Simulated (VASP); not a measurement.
# Electron bands of BaF₂, by element

Frankdicksonite (BaF₂) in the cubic space group Fm3̄m, a = 6.090 Å. An LDA calculation by VASP (a plane-wave cutoff of 460 eV and 6 × 6 × 6 k-points). The size of the dots shows how much of each state lies on each element, as shares of the weight projected on atoms.

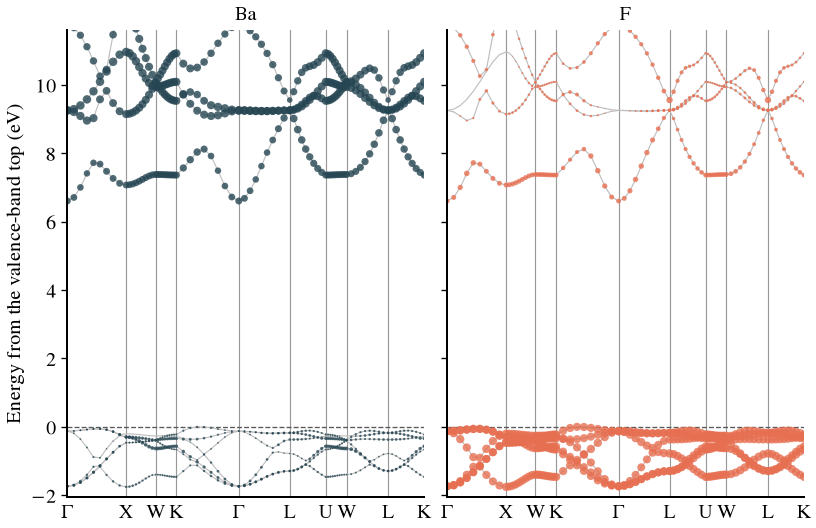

At the valence-band top, between K and Γ (about 33 % of the way from K), 93 % of the weight lies on F and 7 % on Ba. At the conduction-band bottom, at Γ, 67 % of the weight lies on Ba and 33 % on F. Along this path the valence-band top lies between K and Γ (about 33 % of the way from K) and the conduction-band bottom at Γ. The gap between them is 6.60 eV and indirect; the smallest vertical gap is 6.73 eV, at Γ. Gaps from LDA tend to fall short of measured ones, often by a third or more. Spin–orbit coupling isn't included.

The run (VASP, SCF and bands, LDA, BaF2, 3 atoms, k-mesh 6×6×6, cutoff 460 eV) took 25 s on 4 MPI ranks of Intel Xeon Platinum 8488C (Sapphire Rapids), shared host.
